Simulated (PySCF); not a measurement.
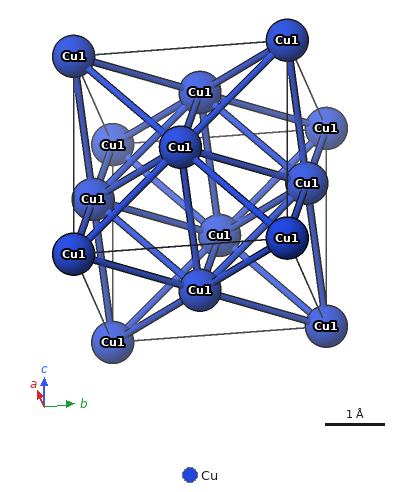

Fig. 1: The structure (ball-and-stick view of the cell 4 times as large as that of the calculation, set on its symmetry axes, seen at an oblique angle; atoms are numbered from 1 in the order of the input). An atom can appear more than once, as a periodic image. Near neighbours in the periodic cell (some may lie outside the picture): Cu has 12 Cu at 2.62 Å.

# Cu: density-of-states run

Cu (Fm-3m, 1 atom in the cell), computed with Kohn-Sham DFT of a periodic cell in Gaussian orbitals, PBE, DZVP-MOLOPT-SR/GTH-PBE, no spin polarisation (PySCF 2.14.0).

The structure derives from an entry of the Crystallography Open Database. Its volume is 1.08 times that of the source entry. It belongs to a series of runs on one base structure; here: volume = 1.08.

### Input file
```python
import json
import numpy as np
from pyscf.pbc import gto, scf, dft, df
from pyscf.pbc.tools import pyscf_ase
from ase.io import read

atoms = read('Cu.xyz')
cell = pyscf_ase.cell_from_ase(atoms)
cell.basis = 'DZVP-MOLOPT-SR-GTH-q11'
cell.pseudo = 'GTH-PBE-q11'
cell.ke_cutoff = 174  # hartree
cell.exp_to_discard = 0.02
cell.precision = 1e-08
cell.max_memory = 5880  # MB
cell.verbose = 4
cell.build()

res = {}
kpts = cell.make_kpts([4, 4, 4])
mf = dft.KRKS(cell, kpts, xc='pbe')
mf = mf.multigrid_numint()
mf = mf.smearing(sigma=0.00183747, method='fermi')  # hartree
mf.conv_tol = 1e-07
mf.max_cycle = 60

atoms.calc = pyscf_ase.PySCF(method=mf)
print('ASE energy = %.8f eV' % atoms.get_potential_energy())
mf = atoms.calc.method_scan
res.update(converged=bool(mf.converged), e_tot=mf.e_tot, nelec=cell.nelectron, nao=cell.nao, mesh=list(map(int, cell.mesh)), a=cell.lattice_vectors().tolist(), coords=cell.atom_coords().tolist(),
           mo_energy=[np.real(x).tolist() for x in mf.mo_energy], mo_occ=[np.real(x).tolist() for x in mf.mo_occ])
res.update(e_free=mf.e_free, e_zero=mf.e_zero)
res.update(kpts=cell.get_scaled_kpts(kpts).tolist())
res['parts'] = {k: float(np.real(v)) for k, v in mf.scf_summary.items() if np.isscalar(v)}
json.dump(res, open('results.json', 'w'))
if not mf.converged:
    raise SystemExit('SCF not converged')

print('levels (eV)')
for i, kp in enumerate(res['kpts'][:40]):
    print('k %7.4f %7.4f %7.4f  ' % tuple(kp), ' '.join('%.3f' % (x * 27.211386) for x in res['mo_energy'][i][:11]))

# Mulliken populations
dm, s = np.asarray(mf.make_rdm1()), np.asarray(mf.get_ovlp())
sites = cell.aoslice_by_atom()[:, 2:]
tot = np.einsum('kij,kji->i', dm, s).real / len(kpts)
res['mulliken'] = [cell.atom_charge(i) - tot[a0:a1].sum() for i, (a0, a1) in enumerate(sites)]
print('Mulliken charges', np.round(res['mulliken'], 5))

# density of states, Gaussians of 0.15 eV
e = np.asarray(mf.mo_energy).real.reshape(1, -1) * 27.211386
ef = mf.get_fermi()
ef = np.max(ef) * 27.211386
x = np.arange(-15, 10.01, 0.1) + round(ef, 1)
dos = np.exp(-((x[:, None, None] - e) / 0.15) ** 2 / 2).sum(-1).T / (0.15 * np.sqrt(2 * np.pi) * len(kpts)) * 2
res.update(dos_e=x.tolist(), dos=dos.tolist())
for a, b in zip(x[::5], dos.T[::5]):
    print('%8.2f' % a, ' '.join('%9.4f' % y for y in b))
res['done'] = True
json.dump(res, open('results.json', 'w'))
```

### File Cu.xyz
```
1
Lattice="0.0000000000 1.8544689142 1.8544689142 1.8544689142 0.0000000000 1.8544689142 1.8544689142 1.8544689142 0.0000000000" Properties=species:S:1:pos:R:3 pbc="T T T"
Cu     0.0000000000      0.0000000000      0.0000000000
```

Run as:
```bash
OMP_NUM_THREADS=4 python -u run.py > log
```

### The program's output
```
UserWarning: Electron number 11 and spin 0 are not consistent in cell

  warnings.warn('Electron number %d and spin %d are not consistent '
Discarded 0 diffused primitive functions, 0 contracted functions

PySCF version 2.14.0

[INPUT] verbose = 4
[INPUT] num. atoms = 1
[INPUT] num. electrons = 11
[INPUT] charge = 0
[INPUT] spin (= nelec alpha-beta = 2S) = 0
[INPUT] symmetry False subgroup None
[INPUT] Mole.unit = angstrom
[INPUT] Symbol           X                Y                Z      unit          X                Y                Z       unit  Magmom
[INPUT]  1 Cu     0.000000000000   0.000000000000   0.000000000000 AA    0.000000000000   0.000000000000   0.000000000000 Bohr   0.0

nuclear repulsion = -39.5761213974524
number of shells = 4
number of NR pGTOs = 96
number of NR cGTOs = 25
basis = DZVP-MOLOPT-SR-GTH-q11
ecp = {}
lattice vectors  a1 [0.000000000, 3.504438354, 3.504438354]
                 a2 [3.504438354, 0.000000000, 3.504438354]
                 a3 [3.504438354, 3.504438354, 0.000000000]
dimension = 3
low_dim_ft_type = None
Cell volume = 86.0766
exp_to_discard = 0.02
rcut = 33.04365434802174 (nimgs = [9 9 9])
precision = 1e-08
pseudo = GTH-PBE-q11
ke_cutoff = 174
    = [31 31 31] mesh (29791 PWs)
Create scanner for <class 'pyscf.pbc.scf.smearing.SmearingKRKS'>
Set new lattice vectors
[[0.         1.85446891 1.85446891]
 [1.85446891 0.         1.85446891]
 [1.85446891 1.85446891 0.        ]]
New geometry
   1 Cu     0.000000000000   0.000000000000   0.000000000000 AA    0.000000000000   0.000000000000   0.000000000000 Bohr
Discarded 0 diffused primitive functions, 0 contracted functions

******** <class 'pyscf.scf.hf.SmearingKRKS_Scanner'> ********
method = SmearingKRKS_Scanner
initial guess = minao
damping factor = 0
level_shift factor = 0
DIIS = <class 'pyscf.scf.diis.CDIIS'>
diis_start_cycle = 1
diis_space = 8
diis_damp = 0
SCF conv_tol = 1e-07
SCF conv_tol_grad = None
SCF max_cycles = 60
direct_scf = True
direct_scf_tol = 1e-13

******** PBC SCF flags ********
N kpts = 64
Exchange divergence treatment (exxdiv) = ewald
    madelung (= occupied orbital energy shift) = 0.1635376917250101
    Total energy shift due to Ewald probe charge = -1/2 * Nelec*madelung = -0.899457304488
Smearing method = fermi
DF object = <pyscf.pbc.df.fft.FFTDF object>
XC functionals = pbe
small_rho_cutoff = 0
Uniform grid, mesh = [31 31 31]
Set gradient conv threshold to 0.000316228
nelec by numeric integration = 11.00003768499442
init E= -48.1011100711764
    sigma = 0.00183747  Optimized mu = 0.52026397534  entropy = 0.170779926749
nelec by numeric integration = 10.999999999999991
    Total E(T) = -47.8804815117331  Free energy = -47.8807953147251  E0 = -47.8806384132291
cycle= 1 E= -47.8804815117331  delta_E= 0.221  |g|= 5.21  |ddm|=   15
    sigma = 0.00183747  Optimized mu = 0.397518951105  entropy = 0.390564663514
nelec by numeric integration = 10.99999999999998
    Total E(T) = -47.5243883534753  Free energy = -47.5251060043276  E0 = -47.5247471789014
cycle= 2 E= -47.5243883534753  delta_E= 0.356  |g|= 7.85  |ddm|= 28.2
    sigma = 0.00183747  Optimized mu = 0.460178908895  entropy = 0.129903919083
nelec by numeric integration = 10.999999999999988
    Total E(T) = -48.1194461522144  Free energy = -48.1196848467686  E0 = -48.1195654994915
cycle= 3 E= -48.1194461522144  delta_E= -0.595  |g|= 0.227  |ddm|=   21
    sigma = 0.00183747  Optimized mu = 0.453721175643  entropy = 0.129903887609
nelec by numeric integration = 10.999999999999988
    Total E(T) = -48.1198800129817  Free energy = -48.120118707478  E0 = -48.1199993602299
cycle= 4 E= -48.1198800129817  delta_E= -0.000434  |g|= 0.0396  |ddm|= 0.402
    sigma = 0.00183747  Optimized mu = 0.453177693996  entropy = 0.129903847919
nelec by numeric integration = 10.99999999999999
    Total E(T) = -48.1198940054986  Free energy = -48.1201326999221  E0 = -48.1200133527103
cycle= 5 E= -48.1198940054986  delta_E= -1.4e-05  |g|= 0.00194  |ddm|= 0.0838
    sigma = 0.00183747  Optimized mu = 0.453212980557  entropy = 0.129903857222
nelec by numeric integration = 10.999999999999988
    Total E(T) = -48.119894038275  Free energy = -48.1201327327155  E0 = -48.1200133854952
cycle= 6 E= -48.119894038275  delta_E= -3.28e-08  |g|= 1.21e-05  |ddm|= 0.00388
    sigma = 0.00183747  Optimized mu = 0.453213479069  entropy = 0.129903855079
```

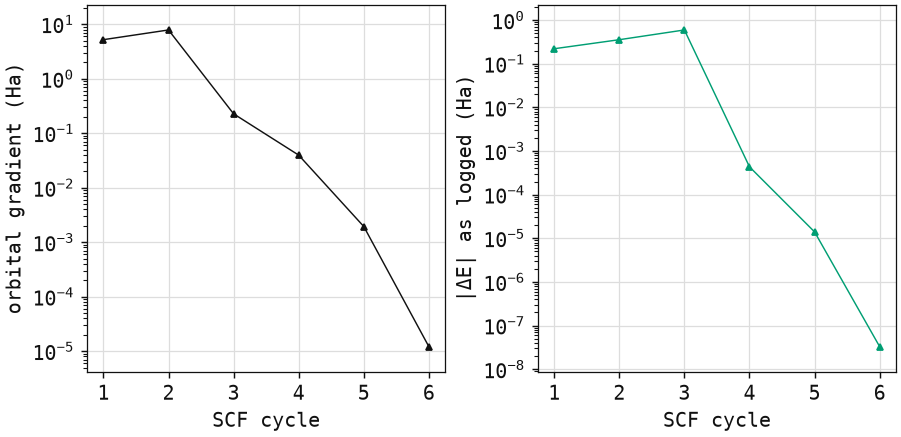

Fig. 2: Convergence of the self-consistent field: orbital gradient and size of the energy change against the SCF cycle. The residual falls almost steadily, with no more than small rises.

```
nelec by numeric integration = 10.999999999999988
    Total E(T) = -48.1198940382722  Free energy = -48.1201327327088  E0 = -48.1200133854905
Extra cycle  E= -48.1198940382722  delta_E= 2.74e-12  |g|= 2.94e-05  |ddm|= 8.74e-05
converged SCF energy = -48.1198940382722
ASE energy = -1309.40901192 eV
levels (eV)
k  0.0000  0.0000  0.0000   2.814 8.724 8.724 8.724 9.429 9.429 36.899 36.900 36.900 38.659 42.634
k -0.0000 -0.0000  0.2500   4.848 8.516 8.856 8.856 9.513 9.514 24.266 34.410 34.410 40.317 43.521
k -0.0000 -0.0000  0.5000   6.897 8.682 8.683 9.955 9.956 10.837 15.055 32.961 32.963 38.300 40.383
k -0.0000 -0.0000  0.7500   4.848 8.516 8.856 8.856 9.513 9.514 24.266 34.410 34.410 40.317 43.521
k  0.0000  0.2500 -0.0000   4.848 8.516 8.856 8.856 9.513 9.514 24.266 34.410 34.410 40.317 43.521
k  0.0000  0.2500  0.2500   5.475 8.095 9.040 9.315 9.315 9.672 28.589 28.589 31.315 32.753 45.507
k -0.0000  0.2500  0.5000   7.480 7.995 8.762 9.279 9.993 12.489 18.151 24.436 27.523 34.917 43.977
k -0.0000  0.2500  0.7500   7.248 8.292 8.459 9.146 9.457 11.235 21.191 23.080 32.092 38.985 46.994
k  0.0000  0.5000 -0.0000   6.897 8.682 8.683 9.955 9.956 10.837 15.055 32.961 32.963 38.300 40.383
k  0.0000  0.5000  0.2500   7.480 7.995 8.762 9.279 9.993 12.489 18.151 24.436 27.523 34.917 43.977
k  0.0000  0.5000  0.5000   7.075 7.497 9.921 10.094 10.095 13.205 18.388 24.462 24.463 30.724 33.823
k -0.0000  0.5000  0.7500   7.480 7.995 8.762 9.279 9.993 12.489 18.151 24.436 27.523 34.917 43.977
k  0.0000  0.7500 -0.0000   4.848 8.516 8.856 8.856 9.513 9.514 24.266 34.410 34.410 40.317 43.521
k  0.0000  0.7500  0.2500   7.248 8.292 8.459 9.146 9.457 11.235 21.191 23.080 32.092 38.985 46.994
k  0.0000  0.7500  0.5000   7.480 7.995 8.762 9.279 9.993 12.489 18.151 24.436 27.523 34.917 43.977
k  0.0000  0.7500  0.7500   5.475 8.095 9.040 9.315 9.315 9.672 28.589 28.589 31.315 32.753 45.507
k  0.2500  0.0000  0.0000   4.848 8.516 8.856 8.856 9.513 9.514 24.266 34.410 34.410 40.317 43.521
k  0.2500  0.0000  0.2500   5.475 8.095 9.040 9.315 9.315 9.672 28.589 28.589 31.315 32.753 45.507
k  0.2500 -0.0000  0.5000   7.480 7.995 8.762 9.279 9.993 12.489 18.151 24.436 27.523 34.917 43.977
k  0.2500 -0.0000  0.7500   7.248 8.292 8.459 9.146 9.457 11.235 21.191 23.080 32.092 38.985 46.994
k  0.2500  0.2500  0.0000   5.475 8.095 9.040 9.315 9.315 9.672 28.589 28.589 31.315 32.753 45.507
k  0.2500  0.2500  0.2500   4.847 8.516 8.857 8.857 9.513 9.513 24.266 34.412 34.412 40.317 43.520
k  0.2500  0.2500  0.5000   7.247 8.292 8.460 9.146 9.457 11.234 21.192 23.080 32.093 38.988 46.994
k  0.2500  0.2500  0.7500   7.480 7.995 8.763 9.278 9.993 12.489 18.150 24.435 27.523 34.918 43.976
k  0.2500  0.5000 -0.0000   7.480 7.995 8.762 9.279 9.993 12.489 18.151 24.436 27.523 34.917 43.977
k  0.2500  0.5000  0.2500   7.247 8.292 8.460 9.146 9.457 11.234 21.192 23.080 32.093 38.988 46.994
k  0.2500  0.5000  0.5000   7.479 7.995 8.763 9.279 9.992 12.490 18.150 24.436 27.524 34.918 43.977
k  0.2500  0.5000  0.7500   7.740 8.292 8.292 9.400 10.095 17.678 17.680 19.934 20.195 43.452 43.607
k  0.2500  0.7500 -0.0000   7.248 8.292 8.459 9.146 9.457 11.235 21.191 23.080 32.092 38.985 46.994
k  0.2500  0.7500  0.2500   7.480 7.995 8.763 9.278 9.993 12.489 18.150 24.435 27.523 34.918 43.976
k  0.2500  0.7500  0.5000   7.740 8.292 8.292 9.400 10.095 17.678 17.680 19.934 20.195 43.452 43.607
k  0.2500  0.7500  0.7500   7.480 7.995 8.763 9.278 9.993 12.489 18.150 24.435 27.523 34.918 43.976
k  0.5000  0.0000  0.0000   6.897 8.682 8.683 9.955 9.956 10.837 15.055 32.961 32.963 38.300 40.383
k  0.5000  0.0000  0.2500   7.480 7.995 8.762 9.279 9.993 12.489 18.151 24.436 27.523 34.917 43.977
k  0.5000  0.0000  0.5000   7.075 7.497 9.921 10.094 10.095 13.205 18.388 24.462 24.463 30.724 33.823
k  0.5000 -0.0000  0.7500   7.480 7.995 8.762 9.279 9.993 12.489 18.151 24.436 27.523 34.917 43.977
k  0.5000  0.2500  0.0000   7.480 7.995 8.762 9.279 9.993 12.489 18.151 24.436 27.523 34.917 43.977
k  0.5000  0.2500  0.2500   7.247 8.292 8.460 9.146 9.457 11.234 21.192 23.080 32.093 38.988 46.994
k  0.5000  0.2500  0.5000   7.479 7.995 8.763 9.279 9.992 12.490 18.150 24.436 27.524 34.918 43.977
k  0.5000  0.2500  0.7500   7.740 8.292 8.292 9.400 10.095 17.678 17.680 19.934 20.195 43.452 43.607
Mulliken charges [-0.]
   -2.50    0.0000
   -2.00    0.0000
   -1.50    0.0000
   -1.00    0.0000
   -0.50    0.0000
   -0.00    0.0000
    0.50    0.0000
    1.00    0.0000
    1.50    0.0000
    2.00    0.0000
    2.50    0.0093
    3.00    0.0384
    3.50    0.0000
    4.00    0.0000
    4.50    0.0453
    5.00    0.4002
    5.50    0.4917
    6.00    0.0011
    6.50    0.0102
    7.00    0.7506
    7.50    2.6193
    8.00    2.8301
    8.50    3.3160
    9.00    3.1321
    9.50    4.3123
   10.00    3.7158
   10.50    0.0599
   11.00    0.4785
   11.50    0.2086
   12.00    0.0097
   12.50    1.9897
   13.00    0.1044
   13.50    0.0359
   14.00    0.0000
   14.50    0.0004
   15.00    0.3108
   15.50    0.0041
   16.00    0.0000
   16.50    0.0000
   17.00    0.0000
   17.50    0.4895
   18.00    1.3155
   18.50    0.3210
   19.00    0.0001
   19.50    0.0076
   20.00    0.6673
   20.50    0.0635
   21.00    0.4416
   21.50    0.1203
   22.00    0.0000
   22.50    0.0006
```

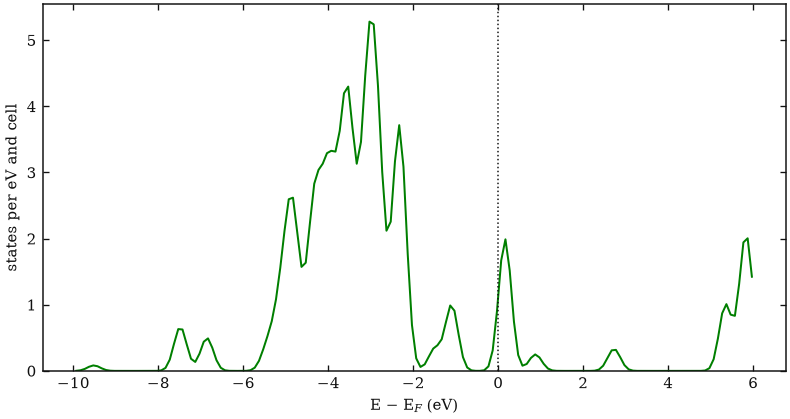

Fig. 3: Density of states from the levels on the mesh of the run, whose fine structure reflects that mesh, with energies from the Fermi level of the run. At the top of the window the curve may fall because the computed bands end.

### Key numbers

```csv
quantity,value
outcome,converged
space group (tolerance 0.01 Å),Fm-3m (225)
electrons treated,11
free energy,−1309.4155 eV
total energy,−1309.4090 eV
Fermi energy,12.333 eV
gap on the k-point mesh,none (metallic)
hardware,"4 threads of Intel Xeon (Granite Rapids), 32 GiB of memory available, shared host"
wall time,44 s (CPU time 2.7 min)
peak memory,0.88 GiB
```

Points of doubt noted for this run: coarse mesh. The k-point mesh is coarse for a cell of this size, so the results may not be converged.
